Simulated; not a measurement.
## Run report: Al$_{5}$Zn$_{2}$Se$_{2}$, geometry relaxation (part 1 of 3)

System: Al$_{5}$Zn$_{2}$Se$_{2}$ (interface cell, 18 atoms in the cell).
Method: DFT PBE, scalar-relativistic, plane waves, PAW, no spin polarisation.

The structure derives from a Materials Project entry. It belongs to a series of runs on one base structure; here: film shifted by (0, 0) in the plane. Figures and captions count atoms from 1; the log counts them from 0 in places.

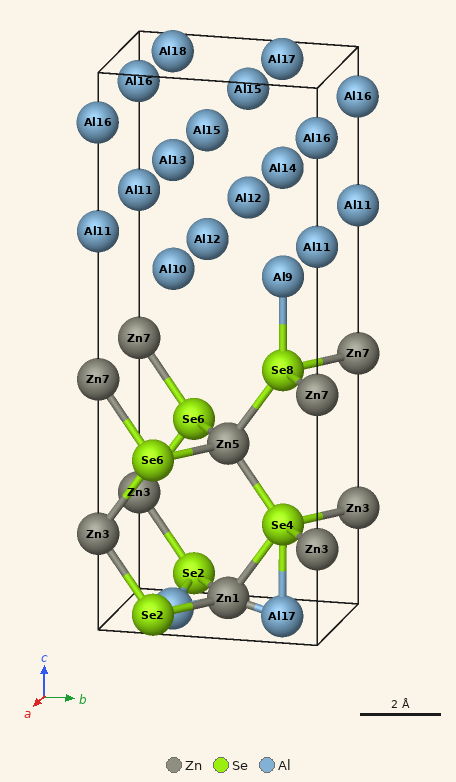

**Figure 1.** The structure as given in the input (ball-and-stick view of the cell of the calculation, seen slightly off an axis; atoms are numbered from 1 in the order of the input).

Input file:
```yaml
crystal:
  lattice:
    - [4.0529671209, 0.0, 0.0]
    - [0.0, 5.7317610703, 0.0]
    - [0.0, 0.0, 14.6319029608]
  atoms:
    - { symbol: Zn, position: [-0.5, 0.5, 0.0341719051] }
    - { symbol: Se, position: [0.0, 1.25, 0.0341719051] }
    - { symbol: Zn, position: [-1.0, 1.0, 0.1726695131] }
    - { symbol: Se, position: [-0.5, 1.75, 0.1726695131] }
    - { symbol: Zn, position: [-1.5, 1.5, 0.3111671211] }
    - { symbol: Se, position: [-1.0, 2.25, 0.3111671211] }
    - { symbol: Zn, position: [-2.0, 2.0, 0.4496647291] }
    - { symbol: Se, position: [-1.5, 2.75, 0.4496647291] }
    - { symbol: Al, position: [-1.5, 2.75, 0.6177905024] }
    - { symbol: Al, position: [-1.5, 2.25, 0.6177905024] }
    - { symbol: Al, position: [-1.9955542398, 2.9999999379, 0.7157349102] }
    - { symbol: Al, position: [-1.9955542398, 2.4999999379, 0.7157349102] }
    - { symbol: Al, position: [-2.4911084796, 3.2499998757, 0.8136793179] }
    - { symbol: Al, position: [-2.4911084796, 2.7499998757, 0.8136793179] }
    - { symbol: Al, position: [-2.9866627194, 3.4999998136, 0.9116237257] }
    - { symbol: Al, position: [-2.9866627194, 2.9999998136, 0.9116237257] }
    - { symbol: Al, position: [-3.4822169592, 3.7499997515, 1.0095681334] }
    - { symbol: Al, position: [-3.4822169592, 3.2499997515, 1.0095681334] }
basis:
  ecutwfc: 420
kpoints:
  mp_grid: { grid: [9, 6, 2] }
hamiltonian:
  xc: pbe
scf:
  occupations: { method: gaussian, width: 0.1 }
output:
  forces: true
  stress: true
  eigenvalues: true
  populations: true
  write_density: true
  write_potential: true
  elf: true
  volumetric_format: npy
relax:
  adjacent_minimum: "off"
  f_tol: 0.02
  max_steps: 70
  cell: { fix: [a, b, gamma, alpha, beta], stress_tol: 0.15 }
```

Hardware: 4 threads of Arm Neoverse V2, 24 GiB of memory available, shared host.

Launch command:
```bash
dft run input.yaml --threads 4 --pin off --max-ram 8192MiB --backend cpu --events-out ev --progress --plain --runs-dir out
```

Output:
```
Engine: dft, aarch64-unknown-linux-gnu
Pseudopotentials: kind: paw
Pseudopotential: Zn, paw, valence charge 12, recommended cutoff 420 eV (normal), Zn.paw
Pseudopotential: Se, paw, valence charge 16, recommended cutoff 420 eV (normal), Se.paw
Pseudopotential: Al, paw, valence charge 3, recommended cutoff 420 eV (normal), Al.paw
Functional definition: PBE
  parameter kappa = 0.804
  parameter beta = 0.06672455060314922
  exchange = pbe_x(kappa = kappa, mu = beta*pi^2/3)
  correlation = pbe_c(beta = beta)
Crystal: 18 atoms, lattice volume = 339.908 Å³
Basis set: ecut = 420 eV, 6675 PW (Γ), exchange–correlation on 60×80×200 points (8 copies of the dense FFT grid, shifted against one another)
Bands: 89, of which v1, the nominal top of the filled ones, is band 71 counted from 1 (70 counted from 0)
Symmetry: 1 space group operations
Space group: P1 (ITA 1), of the structure as read, at distance tolerance 7.0e-5 Å
k-points: 56 of 108 (time reversal used)
Non-local potential: Zn, projectors of the file, l = 0: 2, l = 1: 2, l = 2: 3, l = 3: 1
Non-local potential: Se, projectors of the file, l = 0: 2, l = 1: 2, l = 2: 3, l = 3: 1
Non-local potential: Al, projectors of the file, l = 0: 2, l = 1: 2, l = 2: 1
PAW form: soft (Blöchl's): semilocal exchange-correlation on the pseudo side does not see the compensation charge
PAW one-centre angular grid: Zn, 590 points (default); XC on 64 Gauss nodes
PAW one-centre angular grid: Se, 590 points (default); XC on 64 Gauss nodes
PAW one-centre angular grid: Al, 110 points (default); XC on 64 Gauss nodes
Initial density: superposition of atomic densities (neutral atoms: chi_scale 0, normalization atom), corrected by the library's trained network
Initial wavefunctions: pseudopotential atomic-orbital guess
Functional: x = pbe(κ = 0.804, μ = 0.2195149727645171), c = pbe(β = 0.06672455060314922)
SCF iter   1: F=—  HF=-40502.578954 eV  |F-HF|=—  |Δ(HF+E_count)|=         —  Δρ=8.24e-3  dr2=1.22e0  ethr=1.77e-3  ⟨swp⟩=8.7  Hψ=26410  notcnv=0  defer=44
preconditioner: auto → LDOS  [metal: Δε(μ)=0.012 eV  Ē_g=9.555 eV  σ=0.100 eV  W_gap=0.07  n_scr=84 (ndim 8)  ℏωp=20.3 eV  f_vac=0.020  D(μ)=5.96/eV (n_scr^D=32)  β→1.0]
SCF iter   2: F=—  HF=-40502.527340 eV  |F-HF|=—  |Δ(HF+E_count)|=   5.16e-2  Δρ=6.32e-3  dr2=1.13e-1  ethr=8.56e-4  ⟨swp⟩=2.3  Hψ=8923  notcnv=0  defer=585
SCF iter   3: F=—  HF=-40502.502203 eV  |F-HF|=—  |Δ(HF+E_count)|=   2.51e-2  Δρ=5.32e-3  dr2=6.91e-2  ethr=7.98e-5  ⟨swp⟩=3.0  Hψ=8070  notcnv=0  defer=585
SCF iter   4: F=—  HF=-40502.470729 eV  |F-HF|=—  |Δ(HF+E_count)|=   3.15e-2  Δρ=1.26e-3  dr2=5.93e-3  ethr=4.87e-5  ⟨swp⟩=2.0  Hψ=7430  notcnv=0  defer=586
SCF iter   5: F=—  HF=-40502.469009 eV  |F-HF|=—  |Δ(HF+E_count)|=   1.72e-3  Δρ=3.10e-4  dr2=3.63e-4  ethr=4.17e-6  ⟨swp⟩=2.0  Hψ=8161  notcnv=0  defer=582
SCF iter   6: F=—  HF=-40502.468931 eV  |F-HF|=—  |Δ(HF+E_count)|=   7.86e-5  Δρ=9.85e-5  dr2=3.33e-5  ethr=2.56e-7  ⟨swp⟩=2.0  Hψ=7157  notcnv=0  defer=582
SCF iter   7: F=—  HF=-40502.468937 eV  |F-HF|=—  |Δ(HF+E_count)|=   6.65e-6  Δρ=4.05e-5  dr2=4.54e-6  ethr=2.35e-8  ⟨swp⟩=2.0  Hψ=7253  notcnv=0  defer=582
SCF iter   8: F=—  HF=-40502.468938 eV  |F-HF|=—  |Δ(HF+E_count)|=   1.04e-6  Δρ=1.16e-5  dr2=7.07e-7  ethr=3.20e-9  ⟨swp⟩=2.0  Hψ=6723  notcnv=0  defer=582
SCF iter   9: F=-40502.468939 eV  HF=-40502.468939 eV  |F-HF|=6.80e-9  |Δ(HF+E_count)|=   1.77e-7  Δρ=3.07e-6  dr2=5.61e-8  ethr=7.04e-11  ⟨swp⟩=14.9  Hψ=41555  notcnv=0
SCF 1 converged in 9 iterations: F = -40502.468939 eV  dr2 = 5.61e-8
  greatest PAW one-centre occupation: 1.000 electrons in one spin orbital (limit 2), on the Se atom at site 1 (counted from 0), in its partial waves of l = 2
relax step   1: F+E_penalty+E_count = -40502.46893860 eV  Δ(F+E_penalty+E_count) = +0.000e0 eV  max|allowed force component| = 3.453e1 eV/Å  Δτ_max = 0.0000 Å  P = +26.472 GPa  Ω = 339.908 Å³  fix = [a, b, alpha, beta, gamma]  reactions: a +16.261, b +51.366 GPa; alpha +1.020, beta +0.254, gamma +0.054 GPa/rad  (9 SCF iters, dr2 threshold 1.00e-7 eV, accepted)
Crystal: 18 atoms, lattice volume = 341.671 Å³
Basis set: ecut = 420 eV, 6723 PW (Γ), exchange–correlation on 60×80×200 points (8 copies of the dense FFT grid, shifted against one another)
Initial density: handed on by an earlier stage of this run
Initial wavefunctions: those handed on with the density
iter 1 solved again at ethr=5.21e-4 eV; its pass at ethr=3.10e-3 eV (dr2=7.40e-1 eV) is discarded
SCF iter   1: F=—  HF=-40514.378374 eV  |F-HF|=—  |Δ(HF+E_count)|=         —  Δρ=1.24e-2  dr2=7.30e-1  ethr=5.21e-4  ⟨swp⟩=1.8  Hψ=25970  notcnv=0
preconditioner: auto → LDOS  [metal: Δε(μ)=0.007 eV  Ē_g=9.300 eV  σ=0.100 eV  W_gap=0.04  n_scr=84 (ndim 8)  ℏωp=20.3 eV  f_vac=0.019  D(μ)=5.88/eV (n_scr^D=28)  β→1.0]
SCF iter   2: F=—  HF=-40514.385088 eV  |F-HF|=—  |Δ(HF+E_count)|=   6.71e-3  Δρ=1.07e-2  dr2=2.78e-1  ethr=5.14e-4  ⟨swp⟩=3.2  Hψ=9730  notcnv=0
SCF iter   3: F=—  HF=-40514.278290 eV  |F-HF|=—  |Δ(HF+E_count)|=   1.07e-1  Δρ=5.83e-3  dr2=8.40e-2  ethr=1.96e-4  ⟨swp⟩=3.1  Hψ=9760  notcnv=0  defer=333
SCF iter   4: F=—  HF=-40514.244745 eV  |F-HF|=—  |Δ(HF+E_count)|=   3.35e-2  Δρ=1.39e-3  dr2=7.58e-3  ethr=5.91e-5  ⟨swp⟩=2.0  Hψ=6841  notcnv=0  defer=338
SCF iter   5: F=—  HF=-40514.242609 eV  |F-HF|=—  |Δ(HF+E_count)|=   2.14e-3  Δρ=3.05e-4  dr2=2.98e-4  ethr=5.34e-6  ⟨swp⟩=2.0  Hψ=7259  notcnv=0  defer=338
SCF iter   6: F=—  HF=-40514.242744 eV  |F-HF|=—  |Δ(HF+E_count)|=   1.35e-4  Δρ=1.15e-4  dr2=2.97e-5  ethr=2.10e-7  ⟨swp⟩=2.0  Hψ=7687  notcnv=0  defer=335
SCF iter   7: F=—  HF=-40514.242737 eV  |F-HF|=—  |Δ(HF+E_count)|=   7.09e-6  Δρ=4.34e-5  dr2=4.18e-6  ethr=2.09e-8  ⟨swp⟩=2.0  Hψ=7233  notcnv=0  defer=335
SCF iter   8: F=-40514.242738 eV  HF=-40514.242738 eV  |F-HF|=1.11e-8  |Δ(HF+E_count)|=   2.51e-7  Δρ=1.08e-5  dr2=3.46e-7  ethr=1.27e-9  ⟨swp⟩=15.3  Hψ=48469  notcnv=0
SCF 2 converged in 8 iterations: F = -40514.242738 eV  dr2 = 3.46e-7
relax step   2: F+E_penalty+E_count = -40514.24273750 eV  Δ(F+E_penalty+E_count) = -1.177e1 eV  max|allowed force component| = 1.797e1 eV/Å  Δτ_max = 0.1948 Å  P = +18.925 GPa  Ω = 341.671 Å³  energy of the carried Pulay correction = -7.702e-4 eV  fix = [a, b, alpha, beta, gamma]  reactions: a +13.871, b +32.765 GPa; alpha +1.110, beta +0.310, gamma -0.336 GPa/rad  (8 SCF iters, dr2 threshold 1.80e-6 eV, accepted)
[... from here on the SCF iterations and repeated set-up lines of each step are left out, up to the last step ...]
SCF 3 converged in 7 iterations: F = -40520.863195 eV  dr2 = 1.49e-6
relax step   3: F+E_penalty+E_count = -40520.86319517 eV  Δ(F+E_penalty+E_count) = -6.620e0 eV  max|allowed force component| = 6.683e0 eV/Å  Δτ_max = 0.1946 Å  P = +13.378 GPa  Ω = 345.151 Å³  energy of the carried Pulay correction = -2.279e-3 eV  fix = [a, b, alpha, beta, gamma]  reactions: a +9.702, b +21.476 GPa; alpha +1.091, beta +0.282, gamma -0.330 GPa/rad  (7 SCF iters, dr2 threshold 1.80e-6 eV, accepted)
SCF 4 converged in 7 iterations: F = -40524.685213 eV  dr2 = 1.57e-6
relax step   4: F+E_penalty+E_count = -40524.68521283 eV  Δ(F+E_penalty+E_count) = -3.822e0 eV  max|allowed force component| = 4.290e0 eV/Å  Δτ_max = 0.1948 Å  P = +9.071 GPa  Ω = 350.442 Å³  energy of the carried Pulay correction = -4.545e-3 eV  fix = [a, b, alpha, beta, gamma]  reactions: a +5.043, b +14.104 GPa; alpha +1.214, beta +0.273, gamma -0.242 GPa/rad  (7 SCF iters, dr2 threshold 1.80e-6 eV, accepted)
SCF 5 converged in 8 iterations: F = -40527.249686 eV  dr2 = 2.37e-7
relax step   5: F+E_penalty+E_count = -40527.24968589 eV  Δ(F+E_penalty+E_count) = -2.564e0 eV  max|allowed force component| = 2.035e0 eV/Å  Δτ_max = 0.1951 Å  P = +5.516 GPa  Ω = 357.877 Å³  energy of the carried Pulay correction = -7.671e-3 eV  fix = [a, b, alpha, beta, gamma]  reactions: a +2.793, b +7.789 GPa; alpha +1.110, beta +0.233, gamma -0.201 GPa/rad  (8 SCF iters, dr2 threshold 1.80e-6 eV, accepted)
SCF 6 converged in 9 iterations: F = -40528.966556 eV  dr2 = 2.92e-7
relax step   6: F+E_penalty+E_count = -40528.96655570 eV  Δ(F+E_penalty+E_count) = -1.717e0 eV  max|allowed force component| = 1.630e0 eV/Å  Δτ_max = 0.1949 Å  P = +2.571 GPa  Ω = 366.740 Å³  energy of the carried Pulay correction = -1.131e-2 eV  fix = [a, b, alpha, beta, gamma]  reactions: a +0.907, b +3.453 GPa; alpha +0.681, beta +0.149, gamma -0.134 GPa/rad  (9 SCF iters, dr2 threshold 1.80e-6 eV, accepted)
SCF 7 converged in 8 iterations: F = -40530.001298 eV  dr2 = 5.50e-7
relax step   7: F+E_penalty+E_count = -40530.00129815 eV  Δ(F+E_penalty+E_count) = -1.035e0 eV  max|allowed force component| = 9.381e-1 eV/Å  Δτ_max = 0.1949 Å  P = +0.505 GPa  Ω = 373.855 Å³  energy of the carried Pulay correction = -1.417e-2 eV  fix = [a, b, alpha, beta, gamma]  reactions: a -0.962, b +1.201 GPa; alpha +0.445, beta +0.086, gamma -0.062 GPa/rad  (8 SCF iters, dr2 threshold 1.80e-6 eV, accepted)
SCF 8 converged in 8 iterations: F = -40530.418536 eV  dr2 = 3.64e-7
relax step   8: F+E_penalty+E_count = -40530.41853616 eV  Δ(F+E_penalty+E_count) = -4.172e-1 eV  max|allowed force component| = 5.273e-1 eV/Å  Δτ_max = 0.1950 Å  P = -0.468 GPa  Ω = 376.228 Å³  energy of the carried Pulay correction = -1.511e-2 eV  fix = [a, b, alpha, beta, gamma]  reactions: a -1.679, b +0.317 GPa; alpha +0.391, beta +0.044, gamma -0.043 GPa/rad  (8 SCF iters, dr2 threshold 1.80e-6 eV, accepted)
SCF 9 converged in 7 iterations: F = -40530.575769 eV  dr2 = 1.47e-6
relax step   9: F+E_penalty+E_count = -40530.57576901 eV  Δ(F+E_penalty+E_count) = -1.572e-1 eV  max|allowed force component| = 3.131e-1 eV/Å  Δτ_max = 0.1950 Å  P = -0.635 GPa  Ω = 374.828 Å³  energy of the carried Pulay correction = -1.455e-2 eV  fix = [a, b, alpha, beta, gamma]  reactions: a -1.814, b +0.203 GPa; alpha +0.359, beta +0.021, gamma -0.044 GPa/rad  (7 SCF iters, dr2 threshold 1.80e-6 eV, accepted)
SCF 10 converged in 7 iterations: F = -40530.663508 eV  dr2 = 8.90e-7
relax step  10: F+E_penalty+E_count = -40530.66350770 eV  Δ(F+E_penalty+E_count) = -8.774e-2 eV  max|allowed force component| = 1.198e-1 eV/Å  Δτ_max = 0.1865 Å  P = -0.417 GPa  Ω = 373.446 Å³  energy of the carried Pulay correction = -1.401e-2 eV  fix = [a, b, alpha, beta, gamma]  reactions: a -1.598, b +0.313 GPa; alpha +0.238, beta +0.402, gamma -0.035 GPa/rad  (7 SCF iters, dr2 threshold 1.80e-6 eV, accepted)
SCF 11 converged in 8 iterations: F = -40530.697830 eV  dr2 = 1.94e-7
relax step  11: F+E_penalty+E_count = -40530.69782966 eV  Δ(F+E_penalty+E_count) = -3.432e-2 eV  max|allowed force component| = 3.482e-1 eV/Å  Δτ_max = 0.2000 Å  P = -0.186 GPa  Ω = 372.190 Å³  energy of the carried Pulay correction = -1.350e-2 eV  fix = [a, b, alpha, beta, gamma]  reactions: a -1.274, b +0.499 GPa; alpha +0.093, beta +0.539, gamma +0.021 GPa/rad  (8 SCF iters, dr2 threshold 8.98e-7 eV, accepted)
SCF 12 converged in 7 iterations: F = -40530.730911 eV  dr2 = 1.28e-6
relax step  12: F+E_penalty+E_count = -40530.73091074 eV  Δ(F+E_penalty+E_count) = -3.308e-2 eV  max|allowed force component| = 1.819e-1 eV/Å  Δτ_max = 0.1435 Å  P = -0.135 GPa  Ω = 373.090 Å³  energy of the carried Pulay correction = -1.386e-2 eV  fix = [a, b, alpha, beta, gamma]  reactions: a -1.159, b +0.507 GPa; alpha +0.075, beta +0.508, gamma +0.052 GPa/rad  (7 SCF iters, dr2 threshold 1.80e-6 eV, accepted)
SCF 13 converged in 7 iterations: F = -40530.779184 eV  dr2 = 1.05e-6
relax step  13: F+E_penalty+E_count = -40530.77918378 eV  Δ(F+E_penalty+E_count) = -4.827e-2 eV  max|allowed force component| = 7.655e-2 eV/Å  Δτ_max = 0.2000 Å  P = -0.310 GPa  Ω = 374.951 Å³  energy of the carried Pulay correction = -1.460e-2 eV  fix = [a, b, alpha, beta, gamma]  reactions: a -1.211, b +0.257 GPa; alpha +0.051, beta +0.227, gamma -0.008 GPa/rad  (7 SCF iters, dr2 threshold 1.80e-6 eV, accepted)
SCF 14 converged in 7 iterations: F = -40530.789961 eV  dr2 = 3.35e-7
relax step  14: F+E_penalty+E_count = -40530.78996143 eV  Δ(F+E_penalty+E_count) = -1.078e-2 eV  max|allowed force component| = 5.564e-2 eV/Å  Δτ_max = 0.1158 Å  P = -0.329 GPa  Ω = 375.652 Å³  energy of the carried Pulay correction = -1.488e-2 eV  fix = [a, b, alpha, beta, gamma]  reactions: a -1.185, b +0.192 GPa; alpha +0.032, beta +0.164, gamma -0.011 GPa/rad  (7 SCF iters, dr2 threshold 3.66e-7 eV, accepted)
SCF 15 converged in 8 iterations: F = -40530.786648 eV  dr2 = 4.56e-8
relax step  15: F+E_penalty+E_count = -40530.78664846 eV  Δ(F+E_penalty+E_count) = +3.313e-3 eV  max|allowed force component| = 9.149e-2 eV/Å  Δτ_max = 0.1000 Å  P = -0.387 GPa  Ω = 376.157 Å³  energy of the carried Pulay correction = -1.508e-2 eV  fix = [a, b, alpha, beta, gamma]  (8 SCF iters, dr2 threshold 1.93e-7 eV, rejected (line search))
SCF 16 converged in 9 iterations: F = -40530.791732 eV  dr2 = 1.32e-9
relax step  16: F+E_penalty+E_count = -40530.79173162 eV  Δ(F+E_penalty+E_count) = -1.770e-3 eV  max|allowed force component| = 1.983e-2 eV/Å  Δτ_max = 0.0377 Å  P = -0.360 GPa  Ω = 375.852 Å³  energy of the carried Pulay correction = -1.496e-2 eV  fix = [a, b, alpha, beta, gamma]  reactions: a -1.225, b +0.158 GPa; alpha +0.008, beta +0.156, gamma -0.008 GPa/rad  (9 SCF iters, accepted)
Basis set: ecut = 420 eV, 7401 PW (Γ), exchange–correlation on 60×80×240 points (8 copies of the dense FFT grid, shifted against one another)
Initial wavefunctions: pseudopotential atomic-orbital guess (no wavefunctions were taken with the density)
iter 1 solved again at ethr=4.01e-7 eV; its pass at ethr=3.10e-3 eV (dr2=5.70e-4 eV) is discarded
```

Time and hardware: the PBE cell relaxation behind this (18 atoms in its input) took 21 min of wall time on 4 threads of Arm Neoverse V2. The machine was shared, so the time is rough. The program was a development build.
